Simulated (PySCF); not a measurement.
**C4H4N2 (pyrazine): levels of theory compared**

Wanted: a comparison of 6 runs (HF/STO-3G, B3LYP/6-31G*, CAM-B3LYP/def2-SVP, PBE0/def2-SVP, PBE0/pcseg-1, PBE0/def2-TZVP) of C4H4N2 (pyrazine). 

The results are computed with PySCF 2.14.0.

**Experimental background.**

Pyrazine is a planar aromatic ring with two nitrogen atoms opposite each other, whose lone pairs (n) lie in the ring plane and whose π orbitals extend above and below it.

X-ray absorption of the vapour probes the empty orbitals from the 1s levels. At the carbon K-edge, the ground state has pre-edge peaks at 285.3 eV (1s → 1π*) and 285.8 eV (1s → 2π*), a σ*/Rydberg shoulder near 288.2 eV and a 3π* peak near 289.1 eV [2]. At the nitrogen K-edge, the 1π* and 3π* peaks lie at 398.7 and 402.9 eV [2]. The pre-edge positions come from earlier synchrotron work, to which the energy scale was aligned [2]. The 1π*–3π* separations, 3.8 eV for carbon and 4.2 eV for nitrogen, are unaffected by a uniform offset. A non-relativistic calculation should place the absolute energies too low, by roughly 0.1 eV for carbon and 0.2 eV for nitrogen.

Excitation at 266 nm opens vacancies in the π and n orbitals, giving transient bands assigned with the help of calculated spectra [2]:

- **¹B₂u (ππ*):** C 1s → π at 281.4 eV, seen only in about the first 50 fs [2].
- **¹B₃u (nπ*):** C 1s → π* at 287.2 eV; N 1s → n, 1π* and 3π* near 395.3, 397.6 and 401 eV [2].
- **¹Au (nπ*):** C 1s → π* at 284.2 eV; N 1s → n and 1π* at about 396.4 and 399.5 eV [2].

A carbon 1s → n band centred at 282.2 eV, initially broad, is shared by both nπ* states [2]. These bands belong to moving molecules, so a spectrum computed at one fixed geometry is not their direct counterpart.

The ring mode Q6a in S₁ (¹B₃u) appears as quantum beats in time-resolved photoelectron imaging of a molecular beam. Their Fourier transform gives 560 ± 40 cm⁻¹ for pyrazine-h4 and 550 ± 40 cm⁻¹ for pyrazine-d4, assigned by agreement with the known S₁ frequencies [1]. The difference lies well within the uncertainties and does not determine the isotope shift.

Sources

[1] "Ultrafast Internal Conversion of Aromatic Molecules Studied by Photoelectron Spectroscopy using Sub-20 fs Laser Pulses" (2014, doi:10.3390/molecules19022410)
[2] "Electronic dynamics created at conical intersections and its dephasing in aqueous solution" (2024, doi:10.1038/s41567-024-02703-w)

This is context; the session makes no direct comparison.

**1. The molecule**

The species is C4H4N2 (10 atoms), meant as a singlet with charge 0. As SMILES, `c1cnccn1`. Geometry: relaxed at PBE0-D4/def2-TZVP.

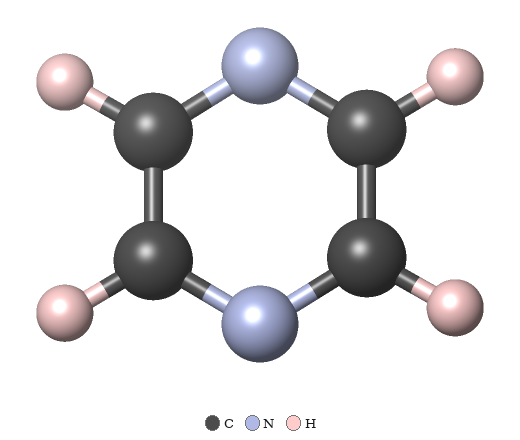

The structure, seen from a chosen angle (carbon dark grey, nitrogen light blue, hydrogen pink).

**2. Energy and gradient at HF/STO-3G (run 1)**

job.py

```python
import pyscf.grad
from pyscf import gto

system = gto.M(
    atom='''
C      0.476600    -0.947700    -0.800200
C     -0.498600    -1.217100     0.150600
N     -0.972600    -0.276100     0.956700
C     -0.460000     0.937500     0.800700
C      0.515200     1.206900    -0.150000
N      0.989300     0.265900    -0.956100
H      0.851400    -1.732600    -1.450700
H     -0.905400    -2.218000     0.262200
H     -0.834800     1.722400     1.451200
H      0.922000     2.207800    -0.261700
''',
    basis='sto-3g',
    max_memory=1860,
    verbose=4,
    charge=0,
)

hf = system.RHF()
hf.conv_tol = 1e-10
hf.kernel()
if not hf.converged:
    hf = hf.newton().run(hf.mo_coeff, hf.mo_occ)

e_tot = hf.e_tot
print('Final energy', e_tot)
grad = hf.Gradients().kernel()
dip = hf.dip_moment()
pop, q = hf.mulliken_pop()
```

The run is started by

```console
$ OMP_NUM_THREADS=1 python job.py
```

Log:

```text
PySCF version 2.14.0

[... 62 lines left out ...]
converged SCF energy = -259.379427765869
Final energy -259.3794277658694
[... 11 lines left out ...]
Dipole moment(X, Y, Z, Debye): -0.00008, -0.00011, -0.00016
[... 6 lines left out ...]
pop of  1 C 1s            1.99297
pop of  1 C 2s            1.11124
pop of  1 C 2px           0.96722
pop of  1 C 2py           0.96095
pop of  1 C 2pz           0.93630
pop of  2 N 1s            1.99602
pop of  2 N 2s            1.62684
pop of  2 N 2px           1.29169
pop of  2 N 2py           1.03928
pop of  2 N 2pz           1.27818
pop of  3 C 1s            1.99297
pop of  3 C 2s            1.11121
pop of  3 C 2px           0.96408
pop of  3 C 2py           0.91239
pop of  3 C 2pz           0.98804
pop of  4 C 1s            1.99297
pop of  4 C 2s            1.11123
pop of  4 C 2px           0.96721
pop of  4 C 2py           0.96095
pop of  4 C 2pz           0.93632
pop of  5 N 1s            1.99602
pop of  5 N 2s            1.62687
pop of  5 N 2px           1.29170
pop of  5 N 2py           1.03928
pop of  5 N 2pz           1.27813
pop of  6 H 1s            0.91531
pop of  7 H 1s            0.91532
pop of  8 H 1s            0.91531
pop of  9 H 1s            0.91532
 ** Mulliken atomic charges  **
charge of    0C =      0.03131
charge of    1C =      0.03132
charge of    2N =     -0.23200
charge of    3C =      0.03131
charge of    4C =      0.03131
charge of    5N =     -0.23199
charge of    6H =      0.08469
charge of    7H =      0.08468
charge of    8H =      0.08469
charge of    9H =      0.08468
```

Run time: 2.1 s. Hardware: 1 thread of Intel Xeon at 2.70GHz, shared host; peak memory 0.12 GiB.

**3. Energy and gradient at B3LYP/6-31G(d) (spherical functions) (run 2)**

mol.xyz

```xyz
10
C4H4N2
C      0.476600    -0.947700    -0.800200
C     -0.498600    -1.217100     0.150600
N     -0.972600    -0.276100     0.956700
C     -0.460000     0.937500     0.800700
C      0.515200     1.206900    -0.150000
N      0.989300     0.265900    -0.956100
H      0.851400    -1.732600    -1.450700
H     -0.905400    -2.218000     0.262200
H     -0.834800     1.722400     1.451200
H      0.922000     2.207800    -0.261700
```

input.py

```python
from pyscf import gto, dft

molecule = gto.M(
    atom='mol.xyz',
    max_memory=1860,
    verbose=4,
    basis='6-31g*',
    spin=0,
    charge=0,
)

calc0 = dft.RKS(molecule)
calc0.xc = 'b3lyp'
calc0.grids.level = 5
calc0.conv_tol = 1e-10
calc0.kernel()
if not calc0.converged:
    calc0 = calc0.newton().run(calc0.mo_coeff, calc0.mo_occ)

e_final = calc0.e_tot
print('E(%s) = %.9f' % ('B3LYP', e_final))
grad = calc0.nuc_grad_method().kernel()
calc0.analyze()
```

The run is started by

```console
$ OMP_NUM_THREADS=1 python input.py
```

Log:

```text
PySCF version 2.14.0

[... 102 lines left out ...]
MO #2   energy= -14.3485837551998  occ= 2
[... 8 lines left out ...]
MO #11  energy= -0.661667218998334 occ= 2
[... 8 lines left out ...]
MO #20  energy= -0.279013863760477 occ= 2
[... 8 lines left out ...]
MO #29  energy= 0.189080628129436  occ= 0
[... 8 lines left out ...]
MO #38  energy= 0.567218851955071  occ= 0
[... 8 lines left out ...]
MO #47  energy= 0.805627620902881  occ= 0
[... 8 lines left out ...]
MO #56  energy= 1.05655589813436   occ= 0
[... 8 lines left out ...]
MO #65  energy= 1.49266495437875   occ= 0
[... 8 lines left out ...]
MO #74  energy= 2.04990842002954   occ= 0
[... 8 lines left out ...]
MO #83  energy= 2.498311157181     occ= 0
[... 8 lines left out ...]
MO #92  energy= 3.42192283883532   occ= 0
[... 66 lines left out ...]
pop of  4 C 3pz           0.00939
pop of  4 C 3dxy          0.00168
pop of  4 C 3dyz          0.00168
pop of  4 C 3dz^2         0.00137
pop of  4 C 3dxz          0.00171
pop of  4 C 3dx2-y2       0.00220
pop of  5 N 1s            1.99991
pop of  5 N 2s            1.38158
pop of  5 N 3s            0.00867
pop of  5 N 2px           1.33904
pop of  5 N 2py           1.12133
pop of  5 N 2pz           1.32855
pop of  5 N 3px           0.00381
pop of  5 N 3py           0.00868
pop of  5 N 3pz           0.00437
pop of  5 N 3dxy          0.00229
pop of  5 N 3dyz          0.00199
pop of  5 N 3dz^2         0.00195
pop of  5 N 3dxz          0.00288
pop of  5 N 3dx2-y2       0.00139
pop of  6 H 1s            0.87429
pop of  6 H 2s            0.00965
pop of  7 H 1s            0.87430
pop of  7 H 2s            0.00965
pop of  8 H 1s            0.87429
pop of  8 H 2s            0.00965
pop of  9 H 1s            0.87430
pop of  9 H 2s            0.00965
 ** Mulliken atomic charges  **
charge of    0C =     -0.01284
charge of    1C =     -0.01283
charge of    2N =     -0.20644
charge of    3C =     -0.01283
charge of    4C =     -0.01283
charge of    5N =     -0.20644
charge of    6H =      0.11606
charge of    7H =      0.11605
charge of    8H =      0.11606
charge of    9H =      0.11605
Dipole moment(X, Y, Z, Debye): -0.00012, -0.00008, -0.00015
```

It took 38 s on 1 thread of Intel Xeon at 2.70GHz, shared host; peak memory 0.94 GiB.

Runs 3 to 5 aren't shown in full; the table further down has their settings and results.

**4. Energy and forces at PBE0/def2-TZVP (run 6)**

run.py

```python
# c1cnccn1
import pyscf.grad
from pyscf import gto, dft

mol = gto.M(
    atom='''
C        0.476600      -0.947700      -0.800200
C       -0.498600      -1.217100       0.150600
N       -0.972600      -0.276100       0.956700
C       -0.460000       0.937500       0.800700
C        0.515200       1.206900      -0.150000
N        0.989300       0.265900      -0.956100
H        0.851400      -1.732600      -1.450700
H       -0.905400      -2.218000       0.262200
H       -0.834800       1.722400       1.451200
H        0.922000       2.207800      -0.261700
''',
    max_memory=1860,
    basis='def2-tzvp',
    charge=0,
    spin=0,
    verbose=3,
)

calc0 = dft.RKS(mol, xc='pbe0')
calc0.grids.level = 5
calc0.conv_tol = 1e-10
calc0.kernel()
if not calc0.converged:
    calc0 = calc0.newton().run(calc0.mo_coeff, calc0.mo_occ)

energy = calc0.e_tot
print('E = %.10f Eh' % energy)
grad = calc0.Gradients().kernel()
calc0.analyze()
```

The run is started by

```console
$ OMP_NUM_THREADS=1 python run.py
```

Log:

```text
converged SCF energy = -264.102707968114
[... 21 lines left out ...]
MO #12  energy= -0.553408774509589 occ= 2
[... 17 lines left out ...]
MO #30  energy= 0.176485168287671  occ= 0
[... 17 lines left out ...]
MO #48  energy= 0.42984339195281   occ= 0
[... 17 lines left out ...]
MO #66  energy= 0.806658786707683  occ= 0
[... 17 lines left out ...]
MO #84  energy= 1.37638490935575   occ= 0
[... 17 lines left out ...]
MO #102 energy= 1.82774182043544   occ= 0
[... 17 lines left out ...]
MO #120 energy= 2.4970562530665    occ= 0
[... 17 lines left out ...]
MO #138 energy= 3.00551931874854   occ= 0
[... 17 lines left out ...]
MO #156 energy= 3.42110660187651   occ= 0
[... 17 lines left out ...]
MO #174 energy= 4.23303480531504   occ= 0
[... 17 lines left out ...]
MO #192 energy= 5.18084114844512   occ= 0
[... 17 lines left out ...]
MO #210 energy= 32.5545289109769   occ= 0
[... 11 lines left out ...]
Dipole moment(X, Y, Z, Debye): -0.00014, -0.00010, -0.00015
```

It took 4.9 min on 1 thread of Intel Xeon at 2.70GHz, shared host; peak memory 1.8 GiB.

**5. Overview of the runs**

```csv
run,level,integration grid,energy (Eh),dipole moment (D),HOMO energy (eV),LUMO energy (eV),wall time
1,HF/STO-3G,–,-259.379428,0.00,-8.78,5.97,2.1 s
2,B3LYP/6-31G* (spherical functions),5,-264.310729,0.00,-6.77,-1.34,38 s
3,CAM-B3LYP/def2-SVP,5,-263.983245,0.00,-8.58,-0.16,70 s
4,PBE0/def2-SVP,5,-263.815482,0.00,-7.18,-1.40,44 s
5,PBE0/pcseg-1,5,-263.952680,0.00,-7.35,-1.57,42 s
6,PBE0/def2-TZVP,5,-264.102708,0.00,-7.30,-1.53,4.9 min
```

**6. Results**

```
                       quantity          value
            run 6: total energy  -264.10271 Eh
           run 6: dipole moment         0.00 D
             run 6: HOMO energy       -7.30 eV
             run 6: LUMO energy       -1.53 eV
           run 6: HOMO–LUMO gap        5.77 eV
run 6: largest force on an atom     0.011 eV/Å
```

**Reading.** The HOMO–LUMO gap runs from 5.43 eV (B3LYP/6-31G*) to 14.74 eV (HF/STO-3G). The two ends differ in method and basis. Totals of different functionals can't be ranked against each other. In run 1 the basis is minimal, so the values are rough. All runs together took 8.1 min, the longest 4.9 min.
